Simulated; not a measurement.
# MnSe in F-43m, not its usual structure: which magnetic order is lowest

A self-consistent run ends on one state, which hangs on the start. Several orders of MnSe in F-43m, not its usual structure are therefore started and their energies compared.

Calculated with an electronic-structure code; PBEsol with U = 4 eV on Mn d; plane-wave spin-polarised DFT, collinear, PAW, self-consistent single point; PAW set soft_1.

The database entry behind the starting cell is an old determination (1938), so it need not match the best structure at ambient conditions.

## 1. Starting point

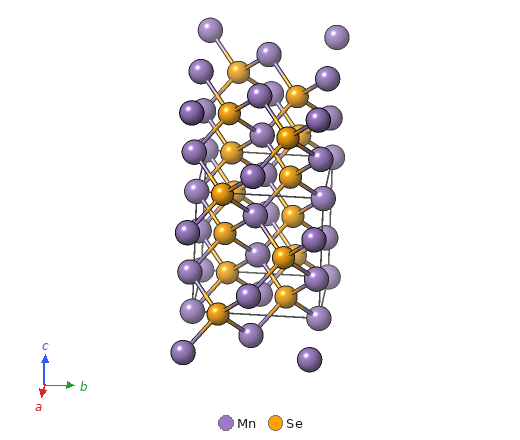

The cell as given, slightly off an axis (manganese light purple, selenium orange). 2×1×2 cells are drawn. This picture shows the conventional cell, with its axes. Bonds to atoms that aren't drawn are left out. Some periodic images of atoms are drawn too.

## 2. Order 1, typed as ferro +

The first start has every moment pointing the same way.

Input file input.yaml:

```yaml
crystal:
  lattice:
    - [0.0, 2.91, 2.91]
    - [2.91, 0.0, 2.91]
    - [2.91, 2.91, 0.0]
  atoms:
    - { symbol: Mn, position: [0.0, 0.0, 0.0], spin: 4.5 }
    - { symbol: Se, position: [0.25, 0.25, 0.25] }
magnetization:
  spin_polarized: true
kpoints:
  mp_grid: { grid: [8, 8, 8] }
hamiltonian:
  xc: pbesol
  hubbard:
    sites: [{ species: Mn, l: d, u_eff: 4.0 }]
    projectors: ortho-atomic
  pseudopotentials: { kind: paw, paw: { folder: soft_1 }, xc_functional: pbe }
scf:
  occupations: { method: fermi_dirac, width: 0.05 }
checkpoint:
  write: ground.run
  compress: false
  write_wavefunctions: false
  write_every: 100000
```

Started as:

```bash
> dft run input.yaml --threads 4 --pin off --max-ram 8192MiB --backend cpu --events-out ev --progress --plain --runs-dir out
```

Numbers of over 12 decimals in the logs are rounded to 6 here.

Output:

```text
Engine: dft, aarch64-unknown-linux-gnu
Pseudopotentials: kind: paw
Pseudopotential: Mn, paw, valence charge 15, recommended cutoff 420 eV (normal), soft_1/Mn.paw
Pseudopotential: Se, paw, valence charge 16, recommended cutoff 420 eV (normal), soft_1/Se.paw
Functional definition: PBEsol
  exchange = pbesol_x
  correlation = pbesol_c
Crystal: 2 atoms, lattice volume = 49.284 Å³
Basis set: ecut = 420 eV, 941 PW (Γ)
Bands: 22, of which v1, the nominal top of the filled ones, is band 16 counted from 1 (15 counted from 0)
Symmetry: 24 space group operations
Space group: F-43m (ITA 216), of the structure as read, at distance tolerance 3.7e-5 Å
Magnetic group: BNS 216.74 (UNI 1576), of the structure as read, at distance tolerance 3.7e-5 Å
k-points: 29 of 512 (time reversal used)
Non-local potential: Mn, projectors of the file, l = 0: 3, l = 1: 2, l = 2: 3, l = 3: 1
Non-local potential: Se, projectors of the file, l = 0: 2, l = 1: 2, l = 2: 3, l = 3: 1
PAW form: soft (Blöchl's): semilocal exchange-correlation on the pseudo side does not see the compensation charge
PAW frozen core: Mn, regenerated for the run's functional, and the local potential with it (the file was generated under x = pbe(κ = 0.804, μ = 0.219515), c = pbe(β = 0.066725))
PAW frozen core: Se, regenerated for the run's functional, and the local potential with it (the file was generated under x = pbe(κ = 0.804, μ = 0.219515), c = pbe(β = 0.066725))
PAW one-centre angular grid: Mn, 590 points (default); XC on 64 Gauss nodes
PAW one-centre angular grid: Se, 590 points (default); XC on 64 Gauss nodes
Initial density: superposition of atomic densities (chi_scale 0.1, normalization cell, long waves kept (reshape's long-wave potential 0.00 eV rms))
Starting moments: Σ|m| = 4.5 μB on 1 of 2 sites
Initial wavefunctions: pseudopotential atomic-orbital guess
Functional: x = pbesol(κ = 0.804, μ = 0.123457), c = pbesol(β = 0.046)
SCF iter   1: F=—  HF=-9293.868266 eV  |F-HF|=—  |Δ(HF+E_count)|=         —  Δρ=7.20e-2 (↑6.34e-2 ↓7.20e-2)  dr2=9.41e0  dr2_m=5.38e-2  M=4.665 μB ∫|m|=4.668 μB  β_m=1.00  ethr=3.10e-3  ⟨swp⟩=5.6  Hψ=5272  notcnv=0
preconditioner: auto → Kerker (q_TF=auto, 2.525 Å⁻¹)  [metal: Δε(μ)=0.035 eV  Ē_g=10.147 eV  σ=0.050 eV  W_gap=0.17  n_scr=14 (ndim 8)  ℏωp=19.1 eV  f_vac=0.035  D(μ)=2.72/eV (n_scr^D=26)]
spin=Collinear: Kerker preconditioning applied to the charge; magnetization (m = ρ↑ − ρ↓) channel mixes plain (no charge-response kernel on spin).
SCF iter   2: F=—  HF=-9292.845166 eV  |F-HF|=—  |Δ(HF+E_count)|=    1.02e0  Δρ=4.33e-2 (↑4.33e-2 ↓1.79e-2)  dr2=1.04e0  dr2_m=3.01e-1  M=4.999 μB ∫|m|=5.002 μB  β_m=1.00  ethr=3.10e-3  ⟨swp⟩=2.7  Hψ=3087  notcnv=0  defer=31
preconditioner: auto → none  [insulator: Δε(μ)=0.379 eV  Ē_g=10.139 eV  σ=0.050 eV  W_gap=0.93  n_scr=14 (ndim 8)  ℏωp=19.1 eV  f_vac=0.034  D(μ)=0.02/eV (n_scr^D=0)  ε∞_Penn≈4.5]
SCF iter   3: F=—  HF=-9292.530529 eV  |F-HF|=—  |Δ(HF+E_count)|=   3.15e-1  Δρ=1.27e-2 (↑1.27e-2 ↓8.37e-3)  dr2=2.08e-1  dr2_m=1.02e-2  M=5.000 μB ∫|m|=5.001 μB  β_m=1.00  ethr=3.10e-3  ⟨swp⟩=2.0  Hψ=1832  notcnv=0  defer=35
SCF iter   4: F=—  HF=-9292.496344 eV  |F-HF|=—  |Δ(HF+E_count)|=   3.42e-2  Δρ=4.45e-3 (↑3.56e-3 ↓4.45e-3)  dr2=1.94e-2  dr2_m=1.36e-3  M=5.000 μB ∫|m|=5.000 μB  β_m=1.00  ethr=6.70e-4  ⟨swp⟩=2.6  Hψ=2164  notcnv=0  defer=35
SCF iter   5: F=—  HF=-9292.536347 eV  |F-HF|=—  |Δ(HF+E_count)|=   4.00e-2  Δρ=2.34e-3 (↑1.62e-3 ↓2.34e-3)  dr2=6.50e-3  dr2_m=1.05e-4  M=5.000 μB ∫|m|=5.000 μB  β_m=0.30  ethr=6.25e-5  ⟨swp⟩=2.5  Hψ=2398  notcnv=0  defer=35
Mixer restart at iter 5: flushing history
spin-set hold released at iteration 5 (site moments contracting): the magnetisation degrees of freedom join the quasi-Newton model from the next iteration; the mixer history was flushed
SCF iter   6: F=—  HF=-9292.554747 eV  |F-HF|=—  |Δ(HF+E_count)|=   1.84e-2  Δρ=1.24e-3 (↑5.52e-4 ↓1.24e-3)  dr2=7.71e-4  dr2_m=1.42e-4  M=5.000 μB ∫|m|=5.000 μB  β_m=0.59  ethr=2.10e-5  ⟨swp⟩=2.3  Hψ=1953  notcnv=0  defer=35
SCF iter   7: F=—  HF=-9292.575285 eV  |F-HF|=—  |Δ(HF+E_count)|=   2.05e-2  Δρ=2.11e-3 (↑2.11e-3 ↓1.42e-3)  dr2=5.28e-3  dr2_m=1.08e-4  M=5.000 μB ∫|m|=5.000 μB  β_m=0.48  ethr=2.49e-6  ⟨swp⟩=2.0  Hψ=2480  notcnv=0  defer=35
SCF iter   8: F=—  HF=-9292.574026 eV  |F-HF|=—  |Δ(HF+E_count)|=   1.26e-3  Δρ=1.83e-4 (↑1.33e-4 ↓1.83e-4)  dr2=7.62e-6  dr2_m=8.78e-6  M=5.000 μB ∫|m|=5.000 μB  β_m=0.68  ethr=2.49e-6  ⟨swp⟩=2.0  Hψ=2480  notcnv=0  defer=35
SCF iter   9: F=—  HF=-9292.574034 eV  |F-HF|=—  |Δ(HF+E_count)|=   8.21e-6  Δρ=4.70e-5 (↑4.42e-5 ↓4.70e-5)  dr2=6.55e-7  dr2_m=7.52e-7  M=5.000 μB ∫|m|=5.000 μB  β_m=0.77  ethr=2.46e-8  ⟨swp⟩=2.0  Hψ=1826  notcnv=0  defer=35
SCF iter  10: F=—  HF=-9292.574035 eV  |F-HF|=—  |Δ(HF+E_count)|=   8.37e-7  Δρ=1.60e-5 (↑1.60e-5 ↓1.03e-5)  dr2=1.37e-7  dr2_m=5.10e-8  M=5.000 μB ∫|m|=5.000 μB  β_m=0.71  ethr=3.23e-10  ⟨swp⟩=3.0  Hψ=3306  notcnv=0
iter 11 met the thresholds in force, and the SCF goes on: an eigenvalue changes by 0.58 meV, over its tolerance of 0.50 meV (output.eigenvalues, Limitations)
SCF iter  11: F=-9292.574035 eV  HF=-9292.574035 eV  |F-HF|=1.19e-9  |Δ(HF+E_count)|=   5.57e-8  Δρ=5.10e-6 (↑5.10e-6 ↓3.15e-6)  dr2=5.35e-9  dr2_m=7.11e-9  M=5.000 μB ∫|m|=5.000 μB  β_m=0.77  ethr=3.23e-10  ⟨swp⟩=3.0  Hψ=3147  notcnv=0
SCF iter  12: F=-9292.574035 eV  HF=-9292.574035 eV  |F-HF|=2.18e-11  |Δ(HF+E_count)|=   5.64e-9  Δρ=6.79e-7 (↑6.79e-7 ↓3.41e-7)  dr2=1.66e-10  dr2_m=1.08e-10  M=5.000 μB ∫|m|=5.000 μB  ethr=1.73e-11  ⟨swp⟩=1.3  Hψ=3520  notcnv=0
SCF 1 converged in 12 iterations: F = -9292.574035 eV  dr2 = 1.66e-10
  greatest PAW one-centre occupation: 1.000 electrons in one spin orbital (limit 2), on the Mn atom at site 0 (counted from 0), in its partial waves of l = 1
SCF converged after 12 iterations
an eigenvalue changed by more than its tolerance at an iteration that met the thresholds in force, so the SCF went on 1 time: the last check found none over its tolerance
Magnetization: 5.0000 μB (18.0000 up, 13.0000 down)
Absolute magnetization: 5.0000 μB (∫|ρ↑−ρ↓|, with the PAW one-centre terms)
Spin contamination: 0.0163 ħ² per cell (⟨S²⟩ above its minimum at these occupations)
Per-site moments (μB) at R_I (Å): [(4.411621, 1.039555), (0.025221, 1.039555)]
Free energy (F): -9292.574035 eV
Harris-Foulkes:  -9292.574035 eV  (|F-HF|=2.18e-11)
Internal energy: -9292.574032 eV  (E = F + TS)
E sigma→0 (E₀):  -9292.574034 eV
Entropy (-TS):   -0.000003 eV (-0.001 meV/atom)
Fermi energy:    8.163599 eV
--- Per-component energies (eV) ---
  E_band       = -755.100762
  E_kinetic    = 423.164248
  E_local      = -5583.298840  (includes V_loc(G=0)·N_el)
  E_nonlocal   = 113.464996
  E_hartree    = 2534.315881
  E_xc         = -190.289789
  E_vxc        = -225.917117  (∫ρ·V_xc dr)
  E_hubbard    = 0.554182  (on-site DFT+U / exact-exchange correction)
  E_vhub       = -9.385476  (the Hubbard potential's part of the band-sum identity)
  E_paw        = -3387.311004  (= ΣΔE_a)
  E_vpaw       = -541.760243  (= ΣTr[D̂ρ^β])
  E_aug_tail   = -0.000281  (compensation charges beyond the density's cutoff)
  E_ewald      = -3204.351529
  E_core_change = 1.178102  (= ΣΔE_core)
  E_smearing   = -0.000003  (= −TS)
  E_closure    = -0.000000  (closes the sum)
  Σ components = -9292.574035   (vs F -9292.574035, Δ=0.00e0)
Occupation matrices written to <dir>
```

It took 3 s on 4 threads of Arm Neoverse V1, shared host; peak memory 0.35 GiB; 9.3 s of CPU time.

The column dr2 measures how far the density is from self-consistency, as an energy; F and HF (Harris–Foulkes) agree once it is small.

Site moment by atom:

| atom | site moment (μB) |
| --- | --- |
| Mn1 | 4.41 |
| Se2 | 0.03 |

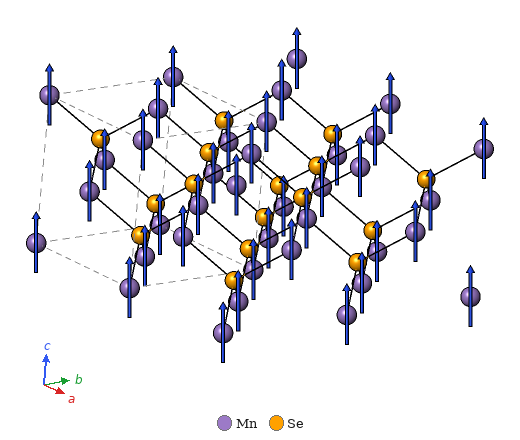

Site moment as arrows, the longest 4.41 μB. Up and down stand for the sign. Arrows give size and sign along the axis of quantisation, drawn up and down the page. Bonds to atoms that aren't drawn are left out. 2×2×1 conventional cells are drawn. Some periodic images of atoms are drawn too.

The run ends ferromagnetic, with moments up to 4.41 μB.

## 3. Run 2 (antiferro q=(0,1/2,1/2) +−)

Wavevectors q are in fractions of the reciprocal vectors of the first cell as typed.

Opposed moments come next; the k mesh has the same density, so that energies compare.

To compare like with like, the orbital state of the lowest run so far is carried over.

This order needs a doubled cell of 4 atoms.

Input file input.yaml:

```yaml
crystal:
  lattice:
    - [0.0, 2.91, 2.91]
    - [5.82, 0.0, 5.82]
    - [5.82, 2.91, 2.91]
  atoms:
    - { symbol: Mn, position: [0.0, 0.0, 0.0], spin: 4.5 }
    - { symbol: Mn, position: [0.0, 0.5, 0.0], spin: -4.5 }
    - { symbol: Se, position: [0.25, 0.0, 0.25] }
    - { symbol: Se, position: [0.25, 0.5, 0.25] }
magnetization:
  spin_polarized: true
kpoints:
  mp_grid: { grid: [8, 4, 8] }
hamiltonian:
  xc: pbesol
  hubbard:
    occupation_matrices:
      a0_more:
        matrix:
          - [0.9969, 0.0, 0.0, 0.0, 0.0]
          - [0.0, 0.9941, 0.0, 0.0, 0.0]
          - [0.0, 0.0, 0.9941, 0.0, 0.0]
          - [0.0, 0.0, 0.0, 0.9969, 0.0]
          - [0.0, 0.0, 0.0, 0.0, 0.9941]
      a0_less:
        matrix:
          - [0.0242, 0.0, 0.0, 0.0, 0.0]
          - [0.0, 0.0742, 0.0, 0.0, 0.0]
          - [0.0, 0.0, 0.0742, 0.0, 0.0]
          - [0.0, 0.0, 0.0, 0.0242, 0.0]
          - [0.0, 0.0, 0.0, 0.0, 0.0742]
    sites:
      - { site: 0, l: d, u_eff: 4.0, starting_ns: [{ spin: up, occupation_matrix: a0_more }, { spin: down, occupation_matrix: a0_less }] }
      - { site: 1, l: d, u_eff: 4.0, starting_ns: [{ spin: up, occupation_matrix: a0_less }, { spin: down, occupation_matrix: a0_more }] }
    projectors: ortho-atomic
  pseudopotentials: { kind: paw, paw: { folder: soft_1 }, xc_functional: pbe }
scf:
  occupations: { method: fermi_dirac, width: 0.05 }
  lower_state_search: "off"
checkpoint:
  write: ground.run
  compress: false
  write_wavefunctions: false
  write_every: 100000
```

Output:

```text
basis.fft_grid_basis auto: the FFT boxes are laid along the combinations [[1, 0, 0], [0, 1, -1], [-1, 0, 1]] of the cell's own vectors, 4.115, 4.115 and 5.820 Å long. The dense box has 30×30×40 points. Along the cell's own vectors, as sized, it would have 30×60×48, 2.40 times as many. basis.fft_grid_basis: typed keeps the cell's own vectors: state it where this run's energies or levels are differenced outside the engine with another run's, or held beside a run that keeps those vectors.
[...]
Crystal: 4 atoms, lattice volume = 98.569 Å³
Basis set: ecut = 420 eV, 1923 PW (Γ), FFT grids on a1, a2−a3, −a1+a3
Bands: 43, of which v1, the nominal top of the filled ones, is band 31 counted from 1 (30 counted from 0)
Symmetry: 8 space group operations
[...]
k-points: 39 of 256 (time reversal used)
[...]
Starting moments: Σ|m| = 9 μB on 2 of 4 sites
Starting magnetic order: antiferromagnet; a translation exchanges its spin sublattices: spin-degenerate at every k-point
[...]
SCF iter   1: F=—  HF=-18588.468286 eV  |F-HF|=—  |Δ(HF+E_count)|=         —  Δρ=7.42e-2 (↑7.42e-2 ↓7.42e-2)  dr2=2.26e1  dr2_m=2.03e-1  M=0.000 μB ∫|m|=8.295 μB  β_m=0.30  ethr=3.10e-3  ⟨swp⟩=5.5  Hψ=6025  notcnv=0  defer=4
[...]
spin=Collinear: Resta preconditioning applied to the charge; magnetization (m = ρ↑ − ρ↓) channel mixes plain (no charge-response kernel on spin).
SCF iter   2: F=—  HF=-18585.137944 eV  |F-HF|=—  |Δ(HF+E_count)|=    3.33e0  Δρ=2.15e-2 (↑2.15e-2 ↓2.15e-2)  dr2=8.83e-1  dr2_m=2.15e-1  M=0.000 μB ∫|m|=9.379 μB  β_m=1.00  ethr=3.10e-3  ⟨swp⟩=3.0  Hψ=3898  notcnv=0  defer=109
[...]
SCF iter  12: F=-18585.301152 eV  HF=-18585.301152 eV  |F-HF|=2.91e-11  |Δ(HF+E_count)|=   2.37e-8  Δρ=1.13e-6 (↑1.13e-6 ↓1.13e-6)  dr2=6.11e-9  dr2_m=1.44e-10  M=0.000 μB ∫|m|=9.654 μB  ethr=8.20e-11  ⟨swp⟩=3.0  Hψ=3846  notcnv=0
SCF 1 converged in 12 iterations: F = -18585.301152 eV  dr2 = 6.11e-9
[...]
SCF converged after 12 iterations
Magnetization: 0.0000 μB (31.0000 up, 31.0000 down)
Absolute magnetization: 9.6575 μB (∫|ρ↑−ρ↓|, with the PAW one-centre terms)
[...]
Per-site moments (μB) at R_I (Å): [(4.337570, 1.039555), (-4.337570, 1.039555), (-3.7431758288672425e-16, 1.039555), (4.3880116041288717e-16, 1.039555)]
Free energy (F): -18585.301152 eV
[...]
Internal energy: -18585.301152 eV  (E = F + TS)
E sigma→0 (E₀):  -18585.301152 eV
Fermi energy:    7.841934 eV
[...]
--- Specified on-site occupations, and those of the state reported ---
  electrons in the specified blocks: 10.4942 specified, 10.5756 found
  site 0 (l=d) ↓: largest change of an orbital's occupation 0.0168; electrons 0.2710 specified, 0.3186 found; spectral distance 0.0234
  site 1 (l=d) ↑: largest change of an orbital's occupation 0.0168; electrons 0.2710 specified, 0.3186 found; spectral distance 0.0234
[...]
Occupation matrices written to <dir>
```

Wall time 5.7 s (4 threads); peak memory 0.52 GiB; 22 s of CPU time.

Site moment by atom:

| atom | site moment (μB) |
| --- | --- |
| Mn1 | 4.34 |
| Mn2 | -4.34 |
| Se3 | 0.00 |
| Se4 | 0.00 |

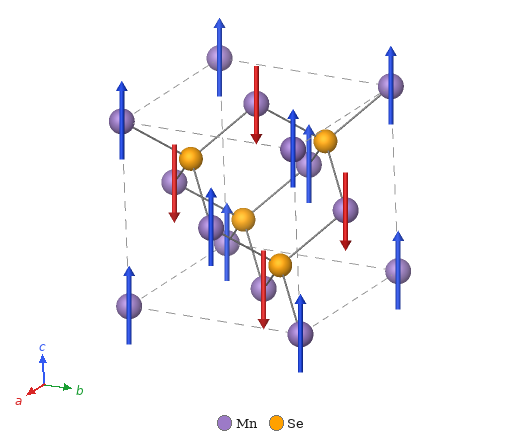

Site moment as arrows, the longest 4.34 μB. Up and down stand for the sign. Arrows give size and sign along the axis of quantisation, drawn up and down the page. The two directions have two colours. Bonds to atoms that aren't drawn are left out. Some periodic images of atoms are drawn too.

The run ends antiferromagnetic, with moments up to 4.34 μB, 38.3 meV an atom below the first run in free energy.

(Part 1 of 2 ends here.)

[Logs and program files are shortened in this print: banners, set-up blocks, solver, clock and traceback lines can be left out without a mark of their own.]

[Logs are printed without paths, hosts, clocks, repeated set-up lines and the standing remarks that a program may print on its own settings, such as how far it seeks lower states.]

[Hosts, paths, dates, database ids (printed as entryN), source tags and the programs' standing remarks are cut or masked in the printed files.]

[Where a cell is said to come from a database of computed structures, the database is the Materials Project.]
